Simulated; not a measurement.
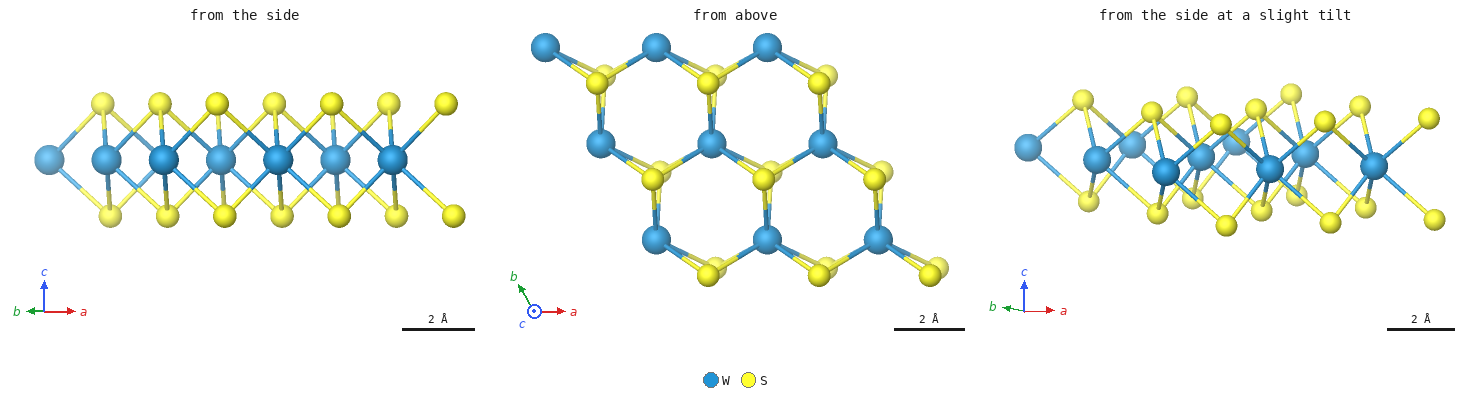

A ball-and-stick picture of a periodic sheet, seen from the side, from above and from the side at a slight tilt. The surface normal points up in side views; the vacuum is left out. 3×3 cells are drawn in the plane, with atoms at the edges repeated.

The cell holds 1 W, 2 S.

**Which elements lie outermost on each side?**

The top face ends in S, the bottom face in S. The two faces are alike.

**Estimate the thickness.**

About 3.1 Å from the lowest to the highest atom.

**What layers make up the slab, from top to bottom?**

Three planes: S / W / S.

**How is it built?**

Around each W lie six S in a distorted trigonal prismatic arrangement at about 2.3 to 2.5 Å. S is coordinated by three W in a trigonal pyramidal arrangement at about 2.3 to 2.5 Å. Not all metal-metal contacts are counted. The bonds build WS2 layers parallel to the surface.

Its origin is a structure listed in the Materials Project. The cell was then strained or its atoms displaced on purpose. A calculation with the program used it as input.

At this level of theory the run's own cell isn't at rest (forces up to 1.6 eV/Å), so its distances can differ from those at equilibrium, the more so the softer the solid.

Run time: the PBEsol single point behind this (3 atoms in its input) took 8.1 s on 2 threads of Intel Xeon 6975P-C (Granite Rapids), with a peak memory of 0.64 GiB. Launch command: `dft run input.yaml --threads 2 --pin off --max-ram 5120MiB --backend cpu --events-out ev --progress --plain --runs-dir out`. The host was shared, so the time is rough. The program was a development build.
